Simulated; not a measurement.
# Si3SnH10: a spread of methods and bases, part 2 of 2

Gaussian basis; the settings change from run to run. The steps go on from the part before.

## (6) BHLYP/def2-TZVPP

Options: charge -1, multiplicity 2, density fitting with def2-universal-jkfit, high accuracy.

in.yaml reads:

```yaml
crystal:
  periodic: [false, false, false]
  atoms:
    - {symbol: Si, position_ang: [-1.154004, 1.493662, -1.523478]}
    - {symbol: Sn, position_ang: [-0.490397, 0.068173, 0.501142]}
    - {symbol: Si, position_ang: [1.762838, 0.861491, 1.431226]}
    - {symbol: Si, position_ang: [-0.343050, -2.400172, -0.174926]}
    - {symbol: H, position_ang: [-2.460685, 1.047122, -2.075667]}
    - {symbol: H, position_ang: [-1.259844, 2.927945, -1.144881]}
    - {symbol: H, position_ang: [-0.119524, 1.357682, -2.583435]}
    - {symbol: H, position_ang: [-1.684205, 0.240146, 1.717101]}
    - {symbol: H, position_ang: [1.688631, 2.289012, 1.841605]}
    - {symbol: H, position_ang: [2.162349, 0.045563, 2.608669]}
    - {symbol: H, position_ang: [2.807378, 0.723185, 0.381501]}
    - {symbol: H, position_ang: [0.052126, -3.240968, 0.986379]}
    - {symbol: H, position_ang: [0.677240, -2.559651, -1.245297]}
    - {symbol: H, position_ang: [-1.651755, -2.882392, -0.691141]}
basis:
  gaussian: {orbitals: def2-TZVPP, fitting: {mean_field: def2-universal-jkfit}}
total_charge: -1
magnetization: {spin_polarized: true, initial_magnetization: 1}
hamiltonian: {xc: {name: BHLYP}}
accuracy: high
```

Launch:

```
$ dft run in.yaml --threads 4 --pin off --events-out ev --progress --plain --max-ram 11315MiB
```

What it wrote:

```text
Functional definition: BHLYP
  name "BHLYP"
  cite "Becke, J. Chem. Phys. 98, 1372 (1993) doi:10.1063/1.464304"
  cite "Becke, Phys. Rev. A 38, 3098 (1988) doi:10.1103/PhysRevA.38.3098"
  cite "Lee, Yang & Parr, Phys. Rev. B 37, 785 (1988) doi:10.1103/PhysRevB.37.785"
  parameter a = 0.5
  exchange = (1 - a)*b88_x + a*exact_x
  correlation = lyp_c
782 factors; integrals over basis functions are off by at most 1.1e0 eV
mean field evaluation 1: about -29624.0713 eV, gradient 9.5e0 eV
mean field evaluation 2: about -29624.6354 eV, gradient 5.7e0 eV
mean field evaluation 4: about -29624.8120 eV, gradient 4.4e-1 eV
mean field evaluation 8: about -29624.8194 eV, gradient 9.0e-2 eV
mean field evaluation 16: about -29624.8224 eV, gradient 9.6e-4 eV
mean field evaluation 32: about -29624.8224 eV, gradient 4.3e-6 eV
mean field -29624.82237078 eV, -1088.6921417005 hartree, gradient 9.5e-8 eV, S^2 0.756985; 6 other end points of the search recorded, 0 dependent functions left out
reference -29624.82240983 eV, -1088.6921431354 hartree; 38, 37 occupied and 278, 279 virtual orbitals, 782 factors
Total energy: -29624.82240983 eV, -1088.6921431354 hartree
```

Run time: 56 s. Hardware: 4 threads of Arm Neoverse V2, shared host; peak memory 1 GiB.

⟨S²⟩ 0.757.

## (7) RPA/def2-mTZVP

Options: unrestricted orbitals, atoms shaken by 0.03 Å, finite nuclei.

in.yaml reads:

```yaml
crystal:
  periodic: [false, false, false]
  atoms:
    - {symbol: Si, position_ang: [-1.203401, 1.483840, -1.504690]}
    - {symbol: Sn, position_ang: [-0.453850, 0.032791, 0.524822]}
    - {symbol: Si, position_ang: [1.839052, 0.906149, 1.447963]}
    - {symbol: Si, position_ang: [-0.314669, -2.301604, -0.149753]}
    - {symbol: H, position_ang: [-2.448272, 1.064805, -2.047936]}
    - {symbol: H, position_ang: [-1.260010, 2.932863, -1.158348]}
    - {symbol: H, position_ang: [-0.077245, 1.345888, -2.573778]}
    - {symbol: H, position_ang: [-1.695052, 0.278516, 1.702704]}
    - {symbol: H, position_ang: [1.673723, 2.263634, 1.855983]}
    - {symbol: H, position_ang: [2.179083, 0.062336, 2.554520]}
    - {symbol: H, position_ang: [2.830535, 0.715248, 0.365683]}
    - {symbol: H, position_ang: [0.054811, -3.224122, 1.014733]}
    - {symbol: H, position_ang: [0.649533, -2.546747, -1.200886]}
    - {symbol: H, position_ang: [-1.606967, -2.882410, -0.701284]}
basis:
  gaussian: {orbitals: def2-mTZVP, nuclear_model: gaussian}
magnetization: {spin_polarized: true, initial_magnetization: 0}
hamiltonian: {xc: {name: HF}}
correlation: {method: rpa}
```

Launched as before.

What it wrote:

```text
Functional definition: HF
  name "HF"
  cite "Fock, Z. Phys. 61, 126 (1930) doi:10.1007/BF01340294"
  parent pbe
  exchange = exact_x
  correlation = 0
1343 factors; integrals over basis functions are off by at most 7.1e-4 eV
mean field evaluation 1: about -29547.8206 eV, gradient 1.2e1 eV
mean field evaluation 2: about -29547.8214 eV, gradient 1.2e1 eV
mean field evaluation 4: about -29549.8681 eV, gradient 1.6e0 eV
mean field evaluation 8: about -29549.8828 eV, gradient 7.3e-4 eV
mean field -29549.88279815 eV, -1085.9381632019 hartree, gradient 1.5e-6 eV, S^2 0.000000; 0 other end points of the search recorded, 0 dependent functions left out
19 core orbitals not correlated: weight in the atoms' cores, before any rotation towards them, 1.000 or more for the frozen orbitals, at most 0.000 for the correlated occupied ones
reference -29549.88279815 eV, -1085.9381632019 hartree; 18, 18 occupied and 95, 95 virtual orbitals, 1343 factors
Total energy: -29563.17170475 eV, -1086.4265215121 hartree
```

Run time: 2.8 s. Hardware: 4 threads of Arm Neoverse V2, shared host; peak memory 0.43 GiB.

⟨S²⟩ 0.000.

## (8) RPA/def2-SVP

This run has charge -1, multiplicity 2, coordinates scaled by 1.12, relativity set to scalar, correlated electrons set to outside_noble_gas, high accuracy.

in.yaml reads:

```yaml
crystal:
  periodic: [false, false, false]
  atoms:
    - {symbol: Si, position_ang: [-1.292484, 1.672901, -1.706296]}
    - {symbol: Sn, position_ang: [-0.549244, 0.076354, 0.561280]}
    - {symbol: Si, position_ang: [1.974378, 0.964870, 1.602973]}
    - {symbol: Si, position_ang: [-0.384216, -2.688193, -0.195917]}
    - {symbol: H, position_ang: [-2.755967, 1.172777, -2.324747]}
    - {symbol: H, position_ang: [-1.411025, 3.279299, -1.282266]}
    - {symbol: H, position_ang: [-0.133866, 1.520604, -2.893447]}
    - {symbol: H, position_ang: [-1.886309, 0.268964, 1.923154]}
    - {symbol: H, position_ang: [1.891267, 2.563694, 2.062598]}
    - {symbol: H, position_ang: [2.421831, 0.051031, 2.921709]}
    - {symbol: H, position_ang: [3.144263, 0.809967, 0.427281]}
    - {symbol: H, position_ang: [0.058381, -3.629884, 1.104745]}
    - {symbol: H, position_ang: [0.758509, -2.866809, -1.394733]}
    - {symbol: H, position_ang: [-1.849966, -3.228279, -0.774078]}
basis:
  gaussian: {orbitals: def2-SVP}
total_charge: -1
magnetization: {spin_polarized: true, initial_magnetization: 1}
hamiltonian: {xc: {name: HF}, pseudopotentials: {relativity: scalar}}
correlation: {method: rpa, electrons: outside_noble_gas}
accuracy: high
```

Same command.

What it wrote:

```text
Functional definition: HF
  name "HF"
  cite "Fock, Z. Phys. 61, 126 (1930) doi:10.1007/BF01340294"
  parent pbe
  exchange = exact_x
  correlation = 0
2915 factors; integrals over basis functions are off by at most 2.4e-8 eV
mean field evaluation 1: about -29581.6816 eV, gradient 1.2e1 eV
mean field evaluation 2: about -29581.7715 eV, gradient 1.2e1 eV
mean field evaluation 4: about -29583.6527 eV, gradient 1.5e0 eV
mean field evaluation 8: about -29583.7157 eV, gradient 3.9e-1 eV
mean field evaluation 16: about -29583.7312 eV, gradient 2.6e-6 eV
mean field evaluation 32: about -29583.0152 eV, gradient 4.1e0 eV
mean field -29583.73117396 eV, -1087.1820680700 hartree, gradient 4.4e-8 eV, S^2 0.811524; 6 other end points of the search recorded, 0 dependent functions left out
24 core orbitals not correlated: weight in the atoms' cores, before any rotation towards them, 0.999 or more for the frozen orbitals, at most 0.000 for the correlated occupied ones
reference -29583.73117396 eV, -1087.1820680700 hartree; 14, 13 occupied and 92, 93 virtual orbitals, 2915 factors
Total energy: -29599.13287560 eV, -1087.7480701653 hartree
Relativity: scalar
```

It took 11 s on 4 threads of Arm Neoverse V2, shared host; peak memory 0.86 GiB.

⟨S²⟩ 0.812.

## (9) BHLYP/def2-TZVP

Options: multiplicity 3, a point charge of 2.00 e beside it, D3(BJ) with three-body dispersion.

in.yaml reads:

```yaml
crystal:
  periodic: [false, false, false]
  atoms:
    - {symbol: Si, position_ang: [-1.154004, 1.493662, -1.523478]}
    - {symbol: Sn, position_ang: [-0.490397, 0.068173, 0.501142]}
    - {symbol: Si, position_ang: [1.762838, 0.861491, 1.431226]}
    - {symbol: Si, position_ang: [-0.343050, -2.400172, -0.174926]}
    - {symbol: H, position_ang: [-2.460685, 1.047122, -2.075667]}
    - {symbol: H, position_ang: [-1.259844, 2.927945, -1.144881]}
    - {symbol: H, position_ang: [-0.119524, 1.357682, -2.583435]}
    - {symbol: H, position_ang: [-1.684205, 0.240146, 1.717101]}
    - {symbol: H, position_ang: [1.688631, 2.289012, 1.841605]}
    - {symbol: H, position_ang: [2.162349, 0.045563, 2.608669]}
    - {symbol: H, position_ang: [2.807378, 0.723185, 0.381501]}
    - {symbol: H, position_ang: [0.052126, -3.240968, 0.986379]}
    - {symbol: H, position_ang: [0.677240, -2.559651, -1.245297]}
    - {symbol: H, position_ang: [-1.651755, -2.882392, -0.691141]}
basis:
  gaussian: {orbitals: def2-TZVP, point_charges: [{charge: 2.00, position_ang: [5.482, 0.738, 0.745]}]}
magnetization: {spin_polarized: true, initial_magnetization: 2}
hamiltonian: {xc: {name: BHLYP}, dispersion: d3bjatm}
```

The command is unchanged.

What it wrote:

```text
Functional definition: BHLYP
  name "BHLYP"
  cite "Becke, J. Chem. Phys. 98, 1372 (1993) doi:10.1063/1.464304"
  cite "Becke, Phys. Rev. A 38, 3098 (1988) doi:10.1103/PhysRevA.38.3098"
  cite "Lee, Yang & Parr, Phys. Rev. B 37, 785 (1988) doi:10.1103/PhysRevB.37.785"
  parameter a = 0.5
  exchange = (1 - a)*b88_x + a*exact_x
  correlation = lyp_c
1758 factors; their error is unknown
mean field evaluation 1: about -29620.1323 eV, gradient 1.9e1 eV
mean field evaluation 2: about -29621.6354 eV, gradient 1.6e1 eV
mean field evaluation 4: about -29623.5183 eV, gradient 9.5e-1 eV
mean field evaluation 8: about -29623.5310 eV, gradient 6.2e-2 eV
mean field evaluation 16: about -29623.8968 eV, gradient 2.2e-3 eV
mean field evaluation 32: about -29623.8968 eV, gradient 8.6e-5 eV
mean field -29623.89677805 eV, -1088.6581267948 hartree, gradient 1.0e-5 eV, S^2 2.017784; 4 other end points of the search recorded, 0 dependent functions left out
reference -29623.89704842 eV, -1088.6581367309 hartree; 38, 36 occupied and 183, 185 virtual orbitals, 1758 factors
Total energy: -29624.50379709 eV, -1088.6804343333 hartree
```

Wall time 29 s (4 threads of Arm Neoverse V2, shared host); peak memory 1.4 GiB.

⟨S²⟩ 2.018.

## (10) The runs in one table

```
               level  charge  multiplicity               geometry  functions  energy (eV)   time
  PBE-QIDH/def2-TZVP       0             3                relaxed        221   -29599.664   37 s
   wB97X/def2-mTZVPP       0             1                relaxed        167   -29628.467  8.5 s
r2SCAN0/ANO-RCC-VTZP       0             1                 shaken        310  -191912.485   38 s
   BHLYP/def2-mTZVPP       0             1                relaxed        167   -29626.149  2.1 s
    BHLYP/def2-TZVPP      -1             2                relaxed        316   -29624.822   56 s
      RPA/def2-mTZVP       0             1                 shaken        132   -29563.172  2.8 s
        RPA/def2-SVP      -1             2                 scaled        130   -29599.133   11 s
     BHLYP/def2-TZVP       0             3  relaxed, point charge        221   -29624.504   29 s
```

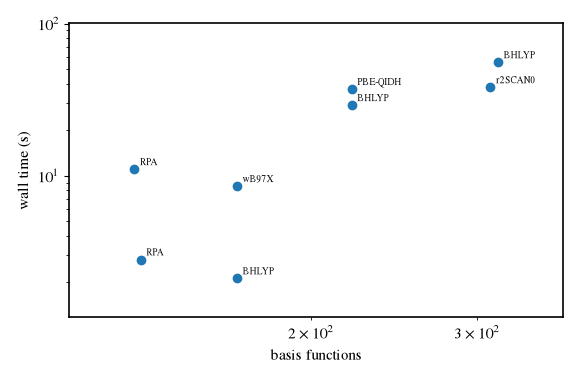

Wall time against the number of basis functions (shared host).

## (11) Summary of results

The summary covers parts 1 to 2.

| quantity | value |
| --- | --- |
| runs | 8 |
| quickest | BHLYP/def2-mTZVPP, 2.1 s |
| slowest | BHLYP/def2-TZVPP, 56 s |
| spread of total energies, same state and geometry | 2.3 eV |

In words: Run time spans a factor of 26, from BHLYP/def2-mTZVPP to BHLYP/def2-TZVPP. The jobs differ in tasks and options as well as level. The totals spread over 2 eV; they can't be compared across methods or bases. At the PBE0-D4/def2-TZVP geometry and in the same state, the sound runs without point charges leave forces up to 0.10 eV/Å (wB97X/def2-mTZVPP), against 5.2 eV/Å where the atoms were moved.
